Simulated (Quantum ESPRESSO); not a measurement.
# Grüneisen parameters and expansion of ZnSe (F-43m)

Aim: how the vibrations of ZnSe shift with volume, and the expansion that follows.

Main program and level: Quantum ESPRESSO 7.5; DFT PBE, scalar-relativistic, plane waves, GBRV ultrasoft pseudopotentials.

**Measured values to reproduce.**

“Phonon-based partition of (ZnSe-like) semiconductor mixed crystals on approach to their pressure-induced structural transition” (2020, arxiv:2008.07187) quotes from earlier work for ZnSe, zincblende (pure ZnSe, earlier work): Raman mode (TO) about 207 cm⁻¹ [Literature Raman frequency quoted as a normalising parameter in the cross-section model].

## 1. Starting point

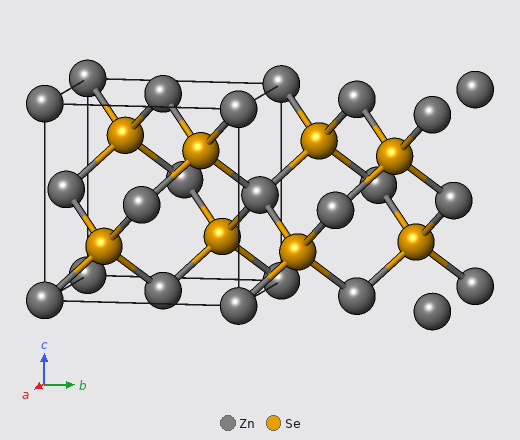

Start, viewed slightly off an axis; zinc grey, selenium orange. 1×2×1 cells are drawn. This picture shows the conventional cell, with its axes. Bonds to atoms that aren't drawn are left out. Some periodic images of atoms are drawn too.

## 2. A first coarse run

A cheap single point shows whether the cell is a metal or an insulator and how far it is from rest; that sets the k-mesh and the occupations of what follows.

The input, probe.in:

```
&control
   calculation = 'scf'
   prefix = 'x'
   outdir = './tmp'
   pseudo_dir = './pseudo'
   tprnfor = .true.
   tstress = .true.
   verbosity = 'high'
/
&system
   ibrav = 0
   nat = 2
   ntyp = 2
   ecutwfc = 45.0
   ecutrho = 270.0
   occupations = 'smearing'
   smearing = 'gaussian'
   degauss = 0.01
/
&electrons
   conv_thr = 1.0d-07
   mixing_beta = 0.7
   electron_maxstep = 100
/
ATOMIC_SPECIES
 Zn     65.3800  Zn.upf
 Se     78.9710  Se.upf
CELL_PARAMETERS angstrom
     0.000000000    2.833800000    2.833800000
     2.833800000    0.000000000    2.833800000
     2.833800000    2.833800000    0.000000000
ATOMIC_POSITIONS crystal
 Zn     0.000000000   0.000000000   0.000000000
 Se     0.250000000   0.250000000   0.250000000
K_POINTS automatic
 6 6 6 0 0 0
```

On the command line:

```bash
$ OMP_NUM_THREADS=1 mpirun -n 8 pw.x -nk 8 -in probe.in > probe.out
```

Log:

```text
Program PWSCF v.7.5

     This program is part of the open-source Quantum ESPRESSO suite
     for quantum simulation of materials; please cite
         "P. Giannozzi et al., J. Phys.:Condens. Matter 21 395502 (2009);
         "P. Giannozzi et al., J. Phys.:Condens. Matter 29 465901 (2017);
         "P. Giannozzi et al., J. Chem. Phys. 152 154105 (2020);
     in publications or presentations arising from this work. More details at

     Message from routine setup:
     using ibrav=0 with symmetry is DISCOURAGED, use correct ibrav instead

     G-vector sticks info
     --------------------
     sticks:   dense  smooth     PW     G-vecs:    dense   smooth      PW
     Sum        1069     721    211                23049    12507    2109

     Using Slab Decomposition

     bravais-lattice index     =            0
     lattice parameter (alat)  =       7.5733  a.u.
     unit-cell volume          =     307.1384 (a.u.)^3
     number of atoms/cell      =            2
     number of atomic types    =            2
     number of electrons       =        26.00
     number of Kohn-Sham states=           17
     kinetic-energy cutoff     =      45.0000  Ry
     charge density cutoff     =     270.0000  Ry
     scf convergence threshold =      1.0E-07
     mixing beta               =       0.7000
     number of iterations used =            8  plain     mixing
     Exchange-correlation= SLA  PW   PBE  PBE
                           (   1   4   3   4   0   0   0)

     celldm(1)=   7.573263  celldm(2)=   0.000000  celldm(3)=   0.000000
     celldm(4)=   0.000000  celldm(5)=   0.000000  celldm(6)=   0.000000

     crystal axes: (cart. coord. in units of alat)
               a(1) = (   0.000000   0.707107   0.707107 )
               a(2) = (   0.707107   0.000000   0.707107 )
               a(3) = (   0.707107   0.707107   0.000000 )

     reciprocal axes: (cart. coord. in units 2 pi/alat)
               b(1) = ( -0.707107  0.707107  0.707107 )
               b(2) = (  0.707107 -0.707107  0.707107 )
               b(3) = (  0.707107  0.707107 -0.707107 )

     PseudoPot. # 1 for Zn read from file:
     ./pseudo/Zn.upf
     Pseudo is Ultrasoft, Zval = 20.0
     Using radial grid of  943 points,  6 beta functions with:
                l(1) =   0
                l(2) =   0
                l(3) =   1
                l(4) =   1
                l(5) =   2
                l(6) =   2
     Q(r) pseudized with  8 coefficients,  rinner =    1.100   1.100   1.100
                                                       1.100   1.100

     PseudoPot. # 2 for Se read from file:
     ./pseudo/Se.upf
     Pseudo is Ultrasoft + core correction, Zval =  6.0
     Using radial grid of  877 points,  6 beta functions with:
                l(1) =   0
                l(2) =   0
                l(3) =   1
                l(4) =   1
                l(5) =   2
                l(6) =   2
     Q(r) pseudized with  8 coefficients,  rinner =    1.300   1.300   1.300
                                                       1.300   1.300

     atomic species   valence    mass     pseudopotential
     Zn               20.00    65.38000     Zn( 1.00)
     Se                6.00    78.97100     Se( 1.00)

     24 Sym. Ops. (no inversion) found

                                    s                        frac. trans.

      isym =  1     identity

 cryst.   s( 1) = (     1          0          0      )
                  (     0          1          0      )
                  (     0          0          1      )

 cart.    s( 1) = (  1.0000000 -0.0000000  0.0000000 )
                  ( -0.0000000  1.0000000  0.0000000 )
                  ( -0.0000000  0.0000000  1.0000000 )

      isym =  2     180 deg rotation - cart. axis [0,0,1]

 cryst.   s( 2) = (     0          1         -1      )
                  (     1          0         -1      )
                  (     0          0         -1      )

 cart.    s( 2) = ( -1.0000000  0.0000000  0.0000000 )
                  (  0.0000000 -1.0000000  0.0000000 )
                  (  0.0000000 -0.0000000  1.0000000 )

      isym =  3     180 deg rotation - cart. axis [0,1,0]

 cryst.   s( 3) = (     0         -1          1      )
                  (     0         -1          0      )
                  (     1         -1          0      )

 cart.    s( 3) = ( -1.0000000 -0.0000000 -0.0000000 )
                  (  0.0000000  1.0000000 -0.0000000 )
                  (  0.0000000  0.0000000 -1.0000000 )

      isym =  4     180 deg rotation - cart. axis [1,0,0]

 cryst.   s( 4) = (    -1          0          0      )
                  (    -1          0          1      )
                  (    -1          1          0      )

 cart.    s( 4) = (  1.0000000  0.0000000 -0.0000000 )
                  ( -0.0000000 -1.0000000 -0.0000000 )
                  ( -0.0000000 -0.0000000 -1.0000000 )

      isym =  5     120 deg rotation - cart. axis [-1,-1,-1]

 cryst.   s( 5) = (     0          0          1      )
[...]
cart.    s( 5) = (  0.0000000  1.0000000 -0.0000000 )
[...]
isym =  6     120 deg rotation - cart. axis [-1,1,1]

 cryst.   s( 6) = (     1         -1          0      )
[...]
cart.    s( 6) = ( -0.0000000 -1.0000000 -0.0000000 )
[...]
isym =  7     120 deg rotation - cart. axis [1,1,-1]

 cryst.   s( 7) = (    -1          1          0      )
[...]
cart.    s( 7) = ( -0.0000000  1.0000000  0.0000000 )
[...]
isym =  8     120 deg rotation - cart. axis [1,-1,1]

 cryst.   s( 8) = (     0          0         -1      )
[...]
cart.    s( 8) = (  0.0000000 -1.0000000  0.0000000 )
[...]
isym =  9     120 deg rotation - cart. axis [1,1,1]

 cryst.   s( 9) = (     0          1          0      )
[...]
cart.    s( 9) = ( -0.0000000  0.0000000  1.0000000 )
[...]
isym = 10     120 deg rotation - cart. axis [-1,1,-1]

 cryst.   s(10) = (    -1          0          1      )
[...]
cart.    s(10) = (  0.0000000 -0.0000000  1.0000000 )
[...]
isym = 11     120 deg rotation - cart. axis [1,-1,-1]

 cryst.   s(11) = (     1          0         -1      )
[...]
cart.    s(11) = (  0.0000000  0.0000000 -1.0000000 )
[...]
isym = 12     120 deg rotation - cart. axis [-1,-1,1]

 cryst.   s(12) = (     0         -1          0      )
[...]
cart.    s(12) = ( -0.0000000 -0.0000000 -1.0000000 )
[...]
1.0000   1.0000   1.0000   1.0000   1.0000   0.0000   0.0000   0.0000
     0.0000

          k = 0.2357 0.2357-0.2357 (  1561 PWs)   bands (ev):

  -118.8744 -73.0420 -73.0418 -73.0418  -6.3404  -0.1152  -0.1152  -0.0168
     0.1907   0.1907   2.2978   5.6768   5.6768   9.0318  12.8367  12.8367
    13.9240

     occupation numbers
     1.0000   1.0000   1.0000   1.0000   1.0000   1.0000   1.0000   1.0000
     1.0000   1.0000   1.0000   1.0000   1.0000   0.0000   0.0000   0.0000
     0.0000

          k =-0.3536-0.3536 0.3536 (  1568 PWs)   bands (ev):

  -118.8744 -73.0420 -73.0419 -73.0419  -6.1162  -0.0989  -0.0989   0.2026
     0.2026   0.3421   1.1257   5.4886   5.4886   8.8948  12.7428  12.7428
    14.9255

     occupation numbers
     1.0000   1.0000   1.0000   1.0000   1.0000   1.0000   1.0000   1.0000
     1.0000   1.0000   1.0000   1.0000   1.0000   0.0000   0.0000   0.0000
     0.0000

          k = 0.2357 0.0000-0.0000 (  1551 PWs)   bands (ev):

[...]
13.2805

     occupation numbers
[...]
0.0000

          k = 0.3536 0.1179-0.1179 (  1560 PWs)   bands (ev):

[...]
13.9359

     occupation numbers
[...]
0.0000

          k =-0.2357-0.4714 0.4714 (  1567 PWs)   bands (ev):

[...]
14.3644

     occupation numbers
[...]
0.0000

          k =-0.1179-0.3536 0.3536 (  1569 PWs)   bands (ev):

[...]
14.0576

     occupation numbers
[...]
0.0000

          k = 0.0000-0.2357 0.2357 (  1558 PWs)   bands (ev):

[...]
occupation numbers
[...]
k = 0.4714 0.0000-0.0000 (  1580 PWs)   bands (ev):

[...]
occupation numbers
[...]
k =-0.1179-0.5893 0.5893 (  1582 PWs)   bands (ev):

[...]
occupation numbers
[...]
k =-0.0000-0.4714 0.4714 (  1568 PWs)   bands (ev):

[...]
occupation numbers
[...]
k =-0.7071 0.0000 0.0000 (  1588 PWs)   bands (ev):

[...]
17.6102

     occupation numbers
[...]
0.0000

          k =-0.2357-0.4714 0.7071 (  1564 PWs)   bands (ev):

[...]
15.4764

     occupation numbers
[...]
0.0000

          k =-0.1179-0.3536 0.5893 (  1566 PWs)   bands (ev):

  -118.8744 -73.0420 -73.0419 -73.0418  -5.9144  -0.0737  -0.0189   0.1480
     0.1779   0.4266   1.6111   3.5206   4.4775  11.1375  11.9170  13.4860
    15.3463

     occupation numbers
     1.0000   1.0000   1.0000   1.0000   1.0000   1.0000   1.0000   1.0000
     1.0000   1.0000   1.0000   1.0000   1.0000   0.0000   0.0000   0.0000
     0.0000

          k =-0.7071 0.2357 0.0000 (  1578 PWs)   bands (ev):

  -118.8744 -73.0421 -73.0420 -73.0419  -5.8433  -0.0887   0.0300   0.1028
     0.1986   0.4544   1.6477   3.7308   3.8013  10.8254  11.1622  14.6246
    14.9607

     occupation numbers
     1.0000   1.0000   1.0000   1.0000   1.0000   1.0000   1.0000   1.0000
     1.0000   1.0000   1.0000   1.0000   1.0000   0.0000   0.0000   0.0000
     0.0000

     the Fermi energy is     7.0078 ev

!    total energy              =    -505.25870648 Ry
     estimated scf accuracy    <       0.00000003 Ry
     smearing contrib. (-TS)   =      -0.00000000 Ry
     internal energy E=F+TS    =    -505.25870648 Ry

     The total energy is F=E-TS. E is the sum of the following terms:
     one-electron contribution =    -470.03990082 Ry
     hartree contribution      =     241.34938201 Ry
     xc contribution           =     -71.95369998 Ry
     ewald contribution        =    -204.61448768 Ry

     convergence has been achieved in   6 iterations

     Forces acting on atoms (cartesian axes, Ry/au):

     atom    1 type  1   force =    -0.00000000   -0.00000000    0.00000000
     atom    2 type  2   force =     0.00000000    0.00000000   -0.00000000
     The non-local contrib.  to forces
     atom    1 type  1   force =    -0.00000000   -0.00000000    0.00000000
     atom    2 type  2   force =    -0.00000000    0.00000000    0.00000000
     The ionic contribution  to forces
     atom    1 type  1   force =     0.00000000    0.00000000    0.00000000
     atom    2 type  2   force =     0.00000000    0.00000000   -0.00000000
     The local contribution  to forces
     atom    1 type  1   force =     0.00000000    0.00000000    0.00000000
     atom    2 type  2   force =    -0.00000000   -0.00000000    0.00000000
     The core correction contribution to forces
     atom    1 type  1   force =     0.00000000    0.00000000    0.00000000
     atom    2 type  2   force =     0.00000000    0.00000000    0.00000000
     The Hubbard contrib.    to forces
     atom    1 type  1   force =     0.00000000    0.00000000    0.00000000
     atom    2 type  2   force =     0.00000000    0.00000000    0.00000000
     The SCF correction term to forces
     atom    1 type  1   force =     0.00000000   -0.00000000   -0.00000000
     atom    2 type  2   force =     0.00000000   -0.00000000   -0.00000000

     Total force =     0.000000     Total SCF correction =     0.000000

     Computing stress (Cartesian axis) and pressure

          total   stress  (Ry/bohr**3)                   (kbar)     P=       18.90
   0.00012851  -0.00000000   0.00000000           18.90       -0.00        0.00
  -0.00000000   0.00012851   0.00000000           -0.00       18.90        0.00
   0.00000000  -0.00000000   0.00012851            0.00       -0.00       18.90

     kinetic stress (kbar)  14877.32     -0.00      0.00
                               -0.00  14877.32      0.00
                                0.00      0.00  14877.32

     local   stress (kbar) -14529.31     -0.00     -0.00
                               -0.00 -14529.31     -0.00
                               -0.00     -0.00 -14529.31

     nonloc. stress (kbar)   1287.07      0.00      0.00
                                0.00   1287.07      0.00
                                0.00      0.00   1287.07

     hartree stress (kbar)  38531.72     -0.00      0.00
                               -0.00  38531.72      0.00
                                0.00      0.00  38531.72

     exc-cor stress (kbar)   4545.87     -0.00      0.00
                               -0.00   4545.87      0.00
                                0.00      0.00   4545.87

     corecor stress (kbar) -12026.82      0.00      0.00
                                0.00 -12026.82      0.00
                                0.00      0.00 -12026.82

     ewald   stress (kbar) -32666.95      0.00      0.00
                                0.00 -32666.95      0.00
                                0.00      0.00 -32666.95

     hubbard stress (kbar)      0.00      0.00      0.00
                                0.00      0.00      0.00
                                0.00      0.00      0.00

     DFT-D   stress (kbar)      0.00      0.00      0.00
[...]
XDM     stress (kbar)      0.00      0.00      0.00
[...]
dft-nl  stress (kbar)      0.00      0.00      0.00
                                0.00      0.00      0.00
                                0.00      0.00      0.00

     TS-vdW  stress (kbar)      0.00      0.00      0.00
                                0.00      0.00      0.00
                                0.00      0.00      0.00

     MDB     stress (kbar)      0.00      0.00      0.00
                                0.00      0.00      0.00
                                0.00      0.00      0.00

     3D-RISM stress (kbar)      0.00      0.00      0.00
                                0.00      0.00      0.00
                                0.00      0.00      0.00

     Writing all to output data dir ./tmp/x.save/ :
     XML data file, charge density, pseudopotentials, collected wavefunctions

   JOB DONE.
```

It took 4 s on 8 MPI ranks of Arm Neoverse N1, shared host.

Numbers from this step:

| Property | Result |
| --- | --- |
| volume per atom | 22.76 Å³ |
| pressure | 1.89 GPa |
| gap on the k-mesh | 1.280 eV |

The start is under 1.9 GPa at this level and looks like an insulator or semiconductor on this mesh.

(Continued in part 2 of 8.)

[Logs are printed without paths, hosts, clocks, repeated set-up lines and the standing remarks that a program may print on its own settings, such as how far it seeks lower states.]

[Hosts, paths, dates, database ids (printed as entryN), source tags and the programs' standing remarks are cut or masked in the printed files.]

[A step with changed settings may run another functional than the one named; its input shows which.]

[Pressures of single members of a volume series are the stress at the run's cutoff; with an incomplete basis they can lie off −dE/dV of the same runs, and they are not shown converged.]
